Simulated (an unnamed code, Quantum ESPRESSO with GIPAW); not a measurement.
# Al₂O₃: the ¹⁷O central transition at 9.4 and 18.8 T

Al₂O₃ in the monoclinic space group C2/c. GIPAW with PBEsol, as programmed for Quantum ESPRESSO, gave the shielding tensors, after the atoms had been relaxed in the given cell. The field gradients at the nuclei come from a PBEsol calculation by the unnamed code on the same atoms. ¹⁷O has spin 5/2. Drawn is its central transition under fast spinning, to second order in the quadrupolar coupling, with 0.84 ppm of broadening; dotted lines mark the isotropic shifts.

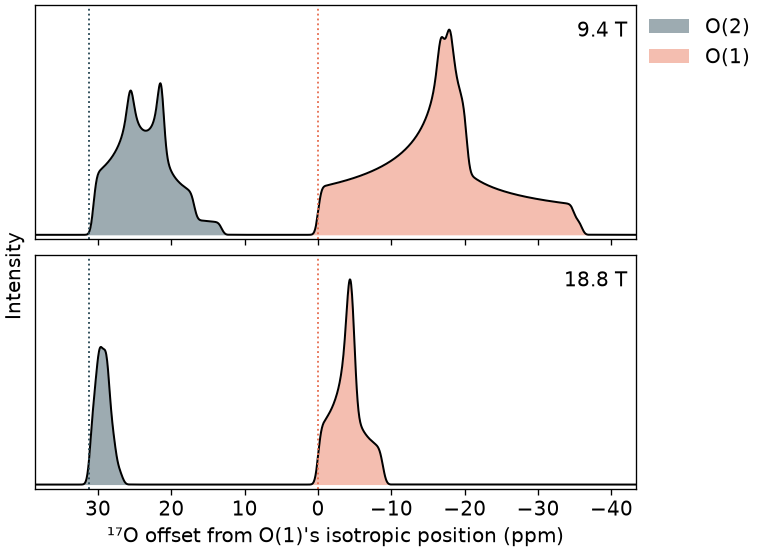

```
site                  neighbours  atoms in the computed cell  offset (ppm)  C_Q (MHz)     η
O(2)   four Al at 1.87 to 2.02 Å                           2          31.2       1.84  0.51
O(1)  three Al at 1.77 to 1.89 Å                           4           0.0       2.49  0.93
```

The steps and horns of the line aren't separate sites; they belong to crystallites turned differently against the field. The second-order effect pulls the line to the right of its isotropic position, the centre of gravity of O(1) by 16.2 ppm at 9.4 T and by 4.0 ppm at 18.8 T. In ppm it falls with the square of the field, so the line also narrows by the same factor, 4.0. This is not the usual form of Al₂O₃, which has the space group R3̄c.

Wall times in the study that this comes from, which may hold more runs than are used here (PBEsol, Al2O3, 10 atoms, k-mesh 4×4×4), on shared hosts:

| program | run | cutoff | hardware | wall time |
| --- | --- | --- | --- | --- |
| unnamed code | SCF and fields at the nuclei | 420 eV | 4 threads of Arm Neoverse V1 | 1.9 s |

Each time is that of one step. Some steps read the files of earlier runs, which need not all be listed here.

[This study's Quantum ESPRESSO runs used a patched development version (8.0dev).]
